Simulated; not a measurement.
# AlH₅S₂Si: a spread of methods and bases, part 2 of 2

Gaussian basis; the settings change from run to run.

### Step 7. PBEsol/def2-mTZVPP

Options: high accuracy.

in.yaml reads:

```yaml
crystal:
  periodic: [false, false, false]
  atoms:
    - {symbol: Si, position_ang: [0.016568, 0.927382, -1.259855]}
    - {symbol: S, position_ang: [1.387642, -0.645274, -0.808110]}
    - {symbol: Al, position_ang: [0.591740, -1.445270, 1.058161]}
    - {symbol: S, position_ang: [-1.076372, -0.559677, 2.145539]}
    - {symbol: H, position_ang: [0.508447, 1.572919, -2.499931]}
    - {symbol: H, position_ang: [-0.034349, 1.933901, -0.166453]}
    - {symbol: H, position_ang: [-1.355401, 0.401995, -1.476258]}
    - {symbol: H, position_ang: [1.260711, -2.738047, 1.652927]}
    - {symbol: H, position_ang: [-1.210486, 0.505771, 1.336882]}
basis:
  gaussian: {orbitals: def2-mTZVPP}
hamiltonian: {xc: {name: PBEsol}}
accuracy: high
```

The run is started by

```console
dft run in.yaml --threads 2 --pin off --events-out ev --progress --plain --max-ram 4352MiB
```

Log:

```text
Functional definition: PBEsol
  name "PBEsol"
  cite "Perdew et al., Phys. Rev. Lett. 100, 136406 (2008) doi:10.1103/PhysRevLett.100.136406"
  cite "Perdew, Burke & Ernzerhof, Phys. Rev. Lett. 77, 3865 (1996) doi:10.1103/PhysRevLett.77.3865"
  parent pbesol
  exchange = pbesol_x
  correlation = pbesol_c
2612 factors; integrals over basis functions are off by at most 1.1e-8 eV
mean field evaluation 1: about -36147.7711 eV, gradient 2.6e1 eV
mean field evaluation 2: about -36146.6987 eV, gradient 3.4e1 eV
mean field evaluation 4: about -36149.9058 eV, gradient 2.5e0 eV
mean field evaluation 8: about -36149.9248 eV, gradient 1.4e-1 eV
mean field evaluation 16: about -36149.9248 eV, gradient 1.9e-5 eV
mean field -36149.92482188 eV, -1328.4852339049 hartree, gradient 6.3e-8 eV, S^2 0.000000; 0 other end points of the search recorded, 0 dependent functions left out
reference -36149.92482621 eV, -1328.4852340640 hartree; 32, 32 occupied and 96, 96 virtual orbitals, 2612 factors
Total energy: -36149.92482621 eV, -1328.4852340640 hartree
```

Wall time 6.5 s (2 threads of Arm Neoverse V1, shared host); peak memory 0.4 GiB.

### Step 8. B97M-V/cc-pVTZ

in.yaml, as its differences from that of step 7:

```diff
@@ -13,4 +13,4 @@
 basis:
-  gaussian: {orbitals: def2-mTZVPP}
-hamiltonian: {xc: {name: PBEsol}}
-accuracy: high
+  gaussian: {orbitals: cc-pVTZ}
+hamiltonian: {xc: {name: B97M-V}}
+output: {forces: true}
```

Same command.

Log:

```text
Functional definition: B97M-V
  name "B97M-V"
  cite "Mardirossian & Head-Gordon, J. Chem. Phys. 142, 074111 (2015) doi:10.1063/1.4907719"
  cite "Becke, J. Chem. Phys. 107, 8554 (1997) doi:10.1063/1.475007"
  cite "Vydrov & Van Voorhis, J. Chem. Phys. 133, 244103 (2010) doi:10.1063/1.3521275"
  # Of w^i u^j: cxij and so on, Table III.
  parameter cx00 = 1.000
  parameter cx01 = 1.308
  parameter cx02 = 1.901
  parameter cx10 = 0.416
  parameter cx11 = 3.070
  parameter css00 = 1.000
  parameter css02 = -1.855
  parameter css10 = -5.668
  parameter css32 = -20.497
  parameter css42 = -20.364
  parameter cos00 = 1.000
  parameter cos01 = 1.573
  parameter cos03 = -6.298
  parameter cos10 = 2.535
  parameter cos32 = -6.427
  parameter b = 6.0
  parameter c = 0.01
  gx(w, u) = cx00 + cx01*u + cx02*u^2 + (cx10 + cx11*u)*w
  gss(w, u) = css00 + css02*u^2 + css10*w + (css32*w^3 + css42*w^4)*u^2
  gos(w, u) = cos00 + cos01*u + cos03*u^3 + cos10*w + cos32*w^3*u^2
  exchange = spin_sum(e_x_unif_s*gx(b97_w, b97_u_x))
  correlation = spin_sum(e_c_pw_mod_same_spin*gss(b97_w, b97_u_same))
      + integral(e_c_pw_mod_opposite_spin*gos(b97_w_opposite, b97_u_opposite)) + vv10(b, c)
1384 factors; their error is unknown
mean field evaluation 1: about -36220.5598 eV, gradient 2.4e1 eV
mean field evaluation 2: about -36220.7622 eV, gradient 2.4e1 eV
mean field evaluation 4: about -36222.4337 eV, gradient 1.7e0 eV
mean field evaluation 8: about -36222.3951 eV, gradient 3.7e-2 eV
mean field evaluation 16: about -36222.3951 eV, gradient 1.9e-5 eV
mean field -36222.39514655 eV, -1331.1484692146 hartree, gradient 2.1e-5 eV, S^2 0.000000; 0 other end points of the search recorded, 0 dependent functions left out
the calculation of the forces begins
reference -36222.39521450 eV, -1331.1484717114 hartree; 32, 32 occupied and 174, 174 virtual orbitals, 1384 factors
Total energy: -36222.39521450 eV, -1331.1484717114 hartree
Atom 0 at     0.016568     0.927382    -1.259855 Å, force     0.060530    -0.002473    -0.066766 eV/Å
Atom 1 at     1.387642    -0.645274    -0.808110 Å, force    -0.010310     0.010501    -0.001187 eV/Å
Atom 2 at     0.591740    -1.445270     1.058161 Å, force     0.047124    -0.102685     0.057001 eV/Å
Atom 3 at    -1.076372    -0.559677     2.145539 Å, force    -0.011123     0.039672    -0.021023 eV/Å
Atom 4 at     0.508447     1.572919    -2.499931 Å, force    -0.032274     0.003544     0.026284 eV/Å
Atom 5 at    -0.034349     1.933901    -0.166453 Å, force    -0.016295    -0.005450    -0.019796 eV/Å
Atom 6 at    -1.355401     0.401995    -1.476258 Å, force     0.007797     0.027051     0.007963 eV/Å
Atom 7 at     1.260711    -2.738047     1.652927 Å, force    -0.031129     0.064537    -0.030870 eV/Å
Atom 8 at    -1.210486     0.505771     1.336882 Å, force    -0.014321    -0.034697     0.048394 eV/Å
Dipole moment:    -0.058652     0.148080    -0.092221 e Å
```

Wall time 17 s (2 threads of Arm Neoverse V1, shared host); peak memory 0.36 GiB.

Largest force 0.127 eV/Å, dipole 0.88 D.

### Step 9. B97/cc-pVDZ

in.yaml, as its differences from that of step 8:

```diff
@@ -13,4 +13,4 @@
 basis:
-  gaussian: {orbitals: cc-pVTZ}
-hamiltonian: {xc: {name: B97M-V}}
+  gaussian: {orbitals: cc-pVDZ}
+hamiltonian: {xc: {name: B97}}
 output: {forces: true}
```

Same command.

Log:

```text
Functional definition: B97
  name "B97"
  cite "Becke, J. Chem. Phys. 107, 8554 (1997) doi:10.1063/1.475007"
  parameter cx = 0.1943
  parameter cx0 = 0.8094
  parameter cx1 = 0.5073
  parameter cx2 = 0.7481
  parameter css0 = 0.1737
  parameter css1 = 2.3487
  parameter css2 = -2.4868
  parameter cos0 = 0.9454
  parameter cos1 = 0.7471
  parameter cos2 = -4.5961
  exchange = spin_sum(e_x_unif_s*poly(b97_u_x, cx0, cx1, cx2)) + cx*exact_x
  correlation = spin_sum(e_c_pw_same_spin*poly(b97_u_same, css0, css1, css2))
      + integral(e_c_pw_opposite_spin*poly(b97_u_opposite, cos0, cos1, cos2))
965 factors; integrals over basis functions are off by at most 9.9e-4 eV
mean field evaluation 1: about -36223.4423 eV, gradient 2.0e1 eV
mean field evaluation 2: about -36223.6128 eV, gradient 1.9e1 eV
mean field evaluation 4: about -36224.6757 eV, gradient 7.0e-1 eV
mean field evaluation 8: about -36224.7894 eV, gradient 1.1e-1 eV
mean field evaluation 16: about -36224.7895 eV, gradient 3.2e-5 eV
mean field -36224.78945770 eV, -1331.2364585262 hartree, gradient 3.2e-5 eV, S^2 0.000000; 0 other end points of the search recorded, 0 dependent functions left out
the calculation of the forces begins
reference -36224.78948517 eV, -1331.2364595357 hartree; 32, 32 occupied and 65, 65 virtual orbitals, 965 factors
Total energy: -36224.78948517 eV, -1331.2364595357 hartree
Atom 0 at     0.016568     0.927382    -1.259855 Å, force    -0.243950     0.335972    -0.157131 eV/Å
Atom 1 at     1.387642    -0.645274    -0.808110 Å, force     0.563138    -0.272057    -0.278215 eV/Å
Atom 2 at     0.591740    -1.445270     1.058161 Å, force     0.172315    -0.343484     0.170291 eV/Å
Atom 3 at    -1.076372    -0.559677     2.145539 Å, force    -0.323242    -0.120611     0.486417 eV/Å
Atom 4 at     0.508447     1.572919    -2.499931 Å, force     0.070934     0.099363    -0.185578 eV/Å
Atom 5 at    -0.034349     1.933901    -0.166453 Å, force    -0.004185     0.156088     0.142985 eV/Å
Atom 6 at    -1.355401     0.401995    -1.476258 Å, force    -0.203053    -0.066730    -0.042458 eV/Å
Atom 7 at     1.260711    -2.738047     1.652927 Å, force     0.055136    -0.107300     0.051424 eV/Å
Atom 8 at    -1.210486     0.505771     1.336882 Å, force    -0.087094     0.318758    -0.187736 eV/Å
Dipole moment:    -0.083238     0.179311    -0.108547 e Å
```

Wall time 7 s (2 threads of Arm Neoverse V1, shared host); peak memory 0.26 GiB.

Largest force 0.685 eV/Å, dipole 1.08 D.

### Step 10. r2SCANh/def2-TZVPD

in.yaml, as its differences from that of step 9:

```diff
@@ -13,4 +13,3 @@
 basis:
-  gaussian: {orbitals: cc-pVDZ}
-hamiltonian: {xc: {name: B97}}
-output: {forces: true}
+  gaussian: {orbitals: def2-TZVPD}
+hamiltonian: {xc: {name: r2SCANh}}
```

Launched as before.

Log:

```text
Functional definition: r2SCANh
  name "r2SCANh"
  cite "Bursch, Neugebauer, Ehlert & Grimme, J. Chem. Phys. 156, 134105 (2022) doi:10.1063/5.0086040"
  cite "Furness, Kaplan, Ning, Perdew & Sun, J. Phys. Chem. Lett. 11, 8208 (2020) doi:10.1021/acs.jpclett.0c02405"
  cite "Furness, Kaplan, Ning, Perdew & Sun, J. Phys. Chem. Lett. 11, 9248 (2020) doi:10.1021/acs.jpclett.0c03077"
  parent r2scan
  parameter a = 0.1
  parameter k0 = 0.174
  parameter k1 = 0.065
  parameter a1 = 4.9479
  exchange = (1 - a)*r2scan_x(k0 = k0, k1 = k1, a1 = a1) + a*exact_x
  correlation = r2scan_c
1380 factors; their error is unknown
mean field evaluation 1: about -36226.3017 eV, gradient 2.3e1 eV
mean field evaluation 2: about -36226.5921 eV, gradient 2.2e1 eV
mean field evaluation 4: about -36227.7669 eV, gradient 1.5e0 eV
mean field evaluation 8: about -36227.7874 eV, gradient 7.7e-2 eV
mean field evaluation 16: about -36227.7874 eV, gradient 6.5e-5 eV
mean field -36227.78743599 eV, -1331.3466321965 hartree, gradient 6.5e-5 eV, S^2 0.000000; 0 other end points of the search recorded, 0 dependent functions left out
reference -36227.78745702 eV, -1331.3466329693 hartree; 32, 32 occupied and 191, 191 virtual orbitals, 1380 factors
Total energy: -36227.78745702 eV, -1331.3466329693 hartree
```

Run time: 10 s. Hardware: 2 threads of Arm Neoverse V1, shared host; peak memory 0.52 GiB.

### Step 11. The runs in one table

```
              level  charge  multiplicity  geometry  functions  energy (eV)   time
         HF/cc-pVDZ       0             1   relaxed         97   -36162.182  3.8 s
      HF/cc-pVTZ-DK       0             1   relaxed        206   -36250.916  2.1 s
wB97M-V/def2-mTZVPP       0             1   relaxed        128   -36227.864   87 s
 r2SCAN0/cc-pVTZ-DK       0             1   relaxed        206   -36315.353    8 s
          B97/6-31G       1             2    shaken         62   -36209.398   12 s
 PBEsol/def2-mTZVPP       0             1   relaxed        128   -36149.925  6.5 s
     B97M-V/cc-pVTZ       0             1   relaxed        206   -36222.395   17 s
        B97/cc-pVDZ       0             1   relaxed         97   -36224.789    7 s
 r2SCANh/def2-TZVPD       0             1   relaxed        223   -36227.787   10 s
```

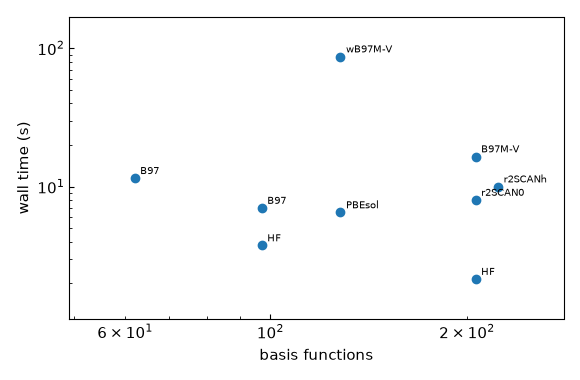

Wall time against the number of basis functions (shared host).

### Step 12. What came out

The summary covers parts 1 to 2.

```
                                         quantity                      value
                                             runs                          9
                                         quickest       HF/cc-pVTZ-DK, 2.1 s
                                          slowest  wB97M-V/def2-mTZVPP, 87 s
spread of total energies, same state and geometry                   165.4 eV
                  dipole, same state and geometry             0.88 to 1.08 D
```

**Reading.** wB97M-V/def2-mTZVPP took 40 times as long as HF/cc-pVTZ-DK. The jobs differ in tasks and options as well as level. The totals spread over 165 eV; they can't be compared across methods or bases. Some of these runs are scalar-relativistic and others not, which shifts the totals of all-electron atoms past neon by eV; core potentials, where a basis has them, take the core out of the total altogether. At the PBE0-D4/def2-TZVP geometry and in the same state, runs without warnings or point charges leave forces up to 0.68 eV/Å (B97/cc-pVDZ). At that geometry and state the dipole changes by 23 % between the lowest and highest value.
